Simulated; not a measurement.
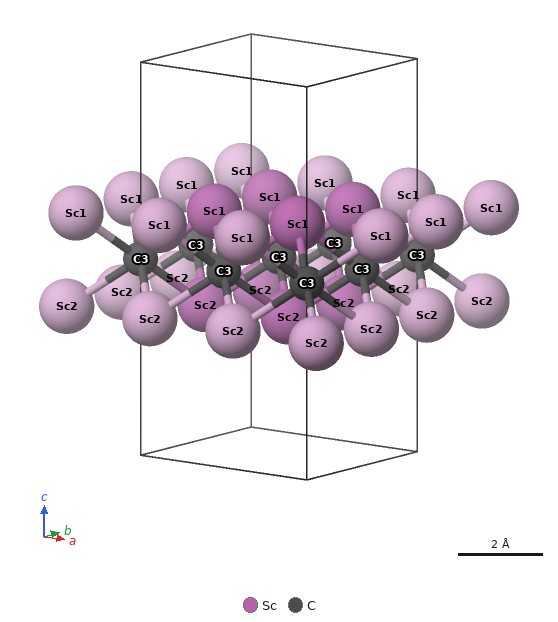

Fig. 1: The input geometry (ball-and-stick view of the 2 × 2 repeat of the cell, with the vacuum cut short, seen slightly off an axis; neighbours outside the cell are drawn fainter; atoms are numbered from 1 in the order of the input).

Sc2C: single-point calculation

Sc2C (slab, 3 atoms in the cell), computed with DFT PBE, scalar-relativistic, plane waves, PAW; levels and slopes on a dense k mesh at the converged density, no spin polarisation.

The structure derives from a Materials Project entry. Figures and captions count atoms from 1; the log counts them from 0 in places.

Input:
```yaml
crystal:
  lattice:
    - [3.33283715, 0.0, 0.0]
    - [-1.66641858, 2.88632164, 0.0]
    - [0.0, 0.0, 15.4584121]
  atoms:
    - { symbol: Sc, position: [0.66666667, 0.33333333, 0.57951697] }
    - { symbol: Sc, position: [0.33333333, 0.66666667, 0.42048303] }
    - { symbol: C, position: [0.0, 0.0, 0.5] }
basis:
  ecutwfc: 420
kpoints:
  mp_grid: { grid: [24, 24, 1] }
hamiltonian:
  xc: pbe
scf:
  occupations: { method: gaussian, width: 0.05 }
output:
  forces: true
  eigenvalues: true
  eigenstates:
    nscf_kmesh: { grid: [54, 54, 1] }
    top_band: c6
    de_dk: true
    localisation: true
checkpoint:
  write: ck
  compress: false
  write_wavefunctions: false
  write_every: 100000
```

Run as:
```bash
dft run input.yaml --threads 1 --pin off --max-ram 3072MiB --backend cpu --events-out ev --progress --plain --runs-dir out
```

The program's output:
```
Engine: dft, x86_64-unknown-linux-gnu
Pseudopotentials: kind: paw
Pseudopotential: Sc, paw, valence charge 11, recommended cutoff 420 eV (normal), Sc.paw
Pseudopotential: C, paw, valence charge 4, recommended cutoff 420 eV (normal), C.paw
Functional definition: PBE
  parameter kappa = 0.804
  parameter beta = 0.06672455060314922
  exchange = pbe_x(kappa = kappa, mu = beta*pi^2/3)
  correlation = pbe_c(beta = beta)
Crystal: 3 atoms, lattice volume = 148.704 Å³
Basis set: ecut = 420 eV, 2979 PW (Γ), exchange–correlation on 48×48×216 points (8 copies of the dense FFT grid, shifted against one another)
Bands: 17, of which v1, the nominal top of the filled ones, is band 13 counted from 1 (12 counted from 0)
Symmetry: 12 space group operations
Space group: P-3m1 (ITA 164), of the structure as read, at distance tolerance 5.3e-5 Å
k-points: 61 of 576
Non-local potential: Sc, projectors of the file, l = 0: 3, l = 1: 2, l = 2: 3, l = 3: 1
Non-local potential: C, projectors of the file, l = 0: 2, l = 1: 2, l = 2: 1
PAW form: soft (Blöchl's): semilocal exchange-correlation on the pseudo side does not see the compensation charge
PAW one-centre angular grid: Sc, 590 points (default); XC on 64 Gauss nodes
PAW one-centre angular grid: C, 110 points (default); XC on 64 Gauss nodes
Initial density: superposition of atomic densities (neutral atoms: chi_scale 0, normalization atom), corrected by the library's trained network
Initial wavefunctions: pseudopotential atomic-orbital guess
Functional: x = pbe(κ = 0.804, μ = 0.2195149727645171), c = pbe(β = 0.06672455060314922)
SCF iter   1: F=—  HF=-4522.708110 eV  |F-HF|=—  |Δ(HF+E_count)|=         —  Δρ=3.90e-3  dr2=5.92e-2  ethr=1.77e-3  ⟨swp⟩=4.8  Hψ=5258  notcnv=0
preconditioner: auto → LDOS  [metal: Δε(μ)=0.028 eV  Ē_g=4.724 eV  σ=0.050 eV  W_gap=0.31  n_scr=10 (ndim 8)  ℏωp=9.6 eV  f_vac=0.524  D(μ)=2.80/eV (n_scr^D=8)  β→1.0]
SCF iter   2: F=—  HF=-4522.702141 eV  |F-HF|=—  |Δ(HF+E_count)|=   5.97e-3  Δρ=2.64e-3  dr2=1.35e-2  ethr=2.28e-4  ⟨swp⟩=2.9  Hψ=2315  notcnv=0  defer=3
SCF iter   3: F=—  HF=-4522.701021 eV  |F-HF|=—  |Δ(HF+E_count)|=   1.12e-3  Δρ=7.43e-4  dr2=1.20e-3  ethr=5.21e-5  ⟨swp⟩=2.0  Hψ=1604  notcnv=0  defer=3
SCF iter   4: F=—  HF=-4522.701074 eV  |F-HF|=—  |Δ(HF+E_count)|=   5.32e-5  Δρ=1.88e-4  dr2=1.06e-4  ethr=4.63e-6  ⟨swp⟩=2.0  Hψ=1345  notcnv=0  defer=3
SCF iter   5: F=—  HF=-4522.701116 eV  |F-HF|=—  |Δ(HF+E_count)|=   4.20e-5  Δρ=5.61e-5  dr2=1.15e-5  ethr=4.08e-7  ⟨swp⟩=2.1  Hψ=1361  notcnv=0  defer=3
SCF iter   6: F=—  HF=-4522.701167 eV  |F-HF|=—  |Δ(HF+E_count)|=   5.09e-5  Δρ=1.77e-5  dr2=1.71e-6  ethr=4.41e-8  ⟨swp⟩=2.0  Hψ=1320  notcnv=0  defer=3
SCF iter   7: F=—  HF=-4522.701167 eV  |F-HF|=—  |Δ(HF+E_count)|=   4.25e-8  Δρ=1.25e-5  dr2=4.60e-7  ethr=6.57e-9  ⟨swp⟩=2.4  Hψ=1685  notcnv=0  defer=3
SCF iter   8: F=—  HF=-4522.701167 eV  |F-HF|=—  |Δ(HF+E_count)|=   1.80e-9  Δρ=3.30e-6  dr2=2.85e-8  ethr=1.77e-9  ⟨swp⟩=2.0  Hψ=1619  notcnv=0  defer=3
SCF iter   9: F=—  HF=-4522.701167 eV  |F-HF|=—  |Δ(HF+E_count)|=   1.79e-8  Δρ=9.85e-7  dr2=2.39e-9  ethr=1.10e-10  ⟨swp⟩=2.9  Hψ=1831  notcnv=0  defer=3
SCF iter  10: F=—  HF=-4522.701167 eV  |F-HF|=—  |Δ(HF+E_count)|=   1.86e-9  Δρ=2.57e-7  dr2=1.45e-10  ethr=9.20e-12  ⟨swp⟩=3.0  Hψ=1799  notcnv=0  defer=3
SCF iter  11: F=-4522.701167 eV  HF=-4522.701167 eV  |F-HF|=2.73e-12  |Δ(HF+E_count)|=  4.37e-11  Δρ=6.69e-8  dr2=5.06e-12  ethr=1.00e-12  ⟨swp⟩=6.4  Hψ=6029  notcnv=0
SCF 1 converged in 11 iterations: F = -4522.701167 eV  dr2 = 5.06e-12
  greatest PAW one-centre occupation: 0.998 electrons in one spin orbital (limit 2), on the Sc atom at site 1 (counted from 0), in its partial waves of l = 0
```

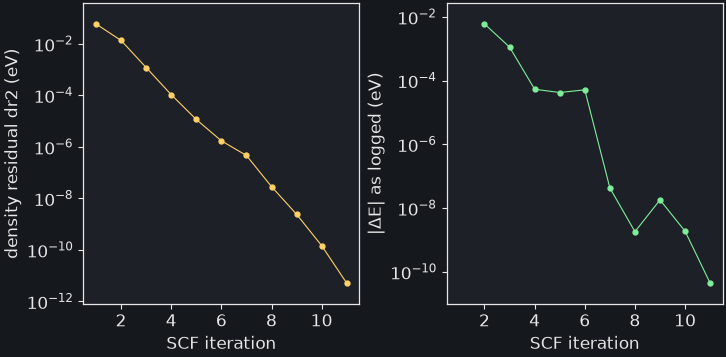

Fig. 2: Convergence of the self-consistent field: density residual dr2 and size of the energy change against the SCF iteration. The residual falls at every step.

```
NSCF: frozen V_eff on 271 k-points
SCF converged after 11 iterations
Free energy (F): -4522.701167 eV
Harris-Foulkes:  -4522.701167 eV  (|F-HF|=2.73e-12)
Internal energy: -4522.697351 eV  (E = F + TS)
E sigma→0 (E₀):  -4522.699259 eV
Entropy (-TS):   -0.003816 eV (-1.272 meV/atom)
Fermi energy:    1.167173 eV
--- Per-component energies (eV) ---
  E_band       = -537.529834
  E_kinetic    = 610.046378
  E_local      = -10286.059315  (includes V_loc(G=0)·N_el)
  E_nonlocal   = 191.711332
  E_hartree    = 4751.195343
  E_xc         = -256.695849
  E_vxc        = -317.858558  (∫ρ·V_xc dr)
  E_paw        = -2009.410071  (= ΣΔE_a)
  E_vpaw       = -237.760369  (= ΣTr[D̂ρ^β])
  E_aug_tail   = 0.000030  (compensation charges beyond the density's cutoff)
  E_ewald      = 2476.514801
  E_smearing   = -0.003816  (= −TS)
  E_closure    = -0.000000  (closes the sum)
  Σ components = -4522.701167   (vs F -4522.701167, Δ=0.00e0)
--- Forces (eV/Å), atoms counted from 1 ---
  atom   1  Sc     0.00000000    -0.00000000    -0.33177095
  atom   2  Sc    -0.00000000     0.00000000     0.33177095
  atom   3  C      0.00000000     0.00000000     0.00000000
  max |Σ_I F_I| component: 3.70e-17 eV/Å
--- Band table (eV; the first three rows and the last of 61) ---
  k-point 0: bands = ["-48.1917", "-48.1376", "-27.0654", "-26.7494", "-26.6751", "-26.6751", "-26.6322", "-26.6322", "-9.0232", "-3.1320", "-0.4345", "-0.4345", "0.0683", "0.8424", "2.4618", "2.7224", "2.7224"]
  k-point 1: bands = ["-48.1910", "-48.1373", "-27.0640", "-26.7513", "-26.6787", "-26.6770", "-26.6365", "-26.6326", "-9.0059", "-3.0984", "-0.5384", "-0.4305", "0.1524", "0.8515", "2.4714", "2.6746", "2.7442"]
  k-point 2: bands = ["-48.1887", "-48.1362", "-27.0598", "-26.7579", "-26.6884", "-26.6822", "-26.6488", "-26.6339", "-8.9550", "-2.9994", "-0.7552", "-0.4197", "0.3117", "0.8804", "2.4811", "2.5533", "2.8076"]
  k-point 60: bands = ["-48.1271", "-48.1271", "-26.9462", "-26.9462", "-26.9330", "-26.7957", "-26.7466", "-26.7466", "-7.8805", "-1.7081", "-1.7081", "-0.8856", "1.6709", "1.6709", "1.7622", "2.8844", "3.8572"]
```

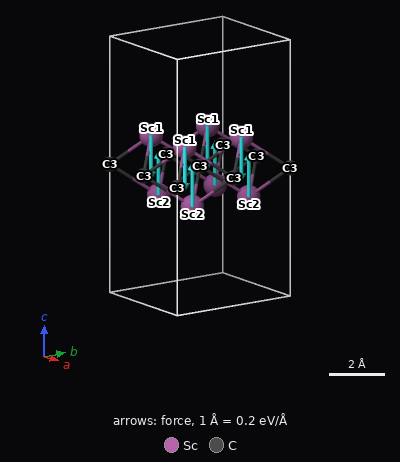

Fig. 3: Forces on the atoms as teal arrows (ball-and-stick view of the 2 × 2 repeat of the cell, with the vacuum cut short, seen slightly off an axis; atoms are numbered from 1 in the order of the input). The largest act on Sc1, Sc2 (0.33 eV/Å). The geometry is not a stationary point of this energy.

Summary:

```json
{"quantity": "outcome", "value": "converged"}
{"quantity": "electrons treated", "value": "26"}
{"quantity": "free energy", "value": "−4522.7012 eV"}
{"quantity": "Fermi energy", "value": "1.167 eV"}
{"quantity": "largest force (length of the vector)", "value": "0.332 eV/Å"}
{"quantity": "hardware", "value": "1 thread of AMD EPYC (Zen 3), 64 GiB of memory available, shared host"}
{"quantity": "wall time", "value": "39 s"}
{"quantity": "peak memory", "value": "0.74 GiB"}
```
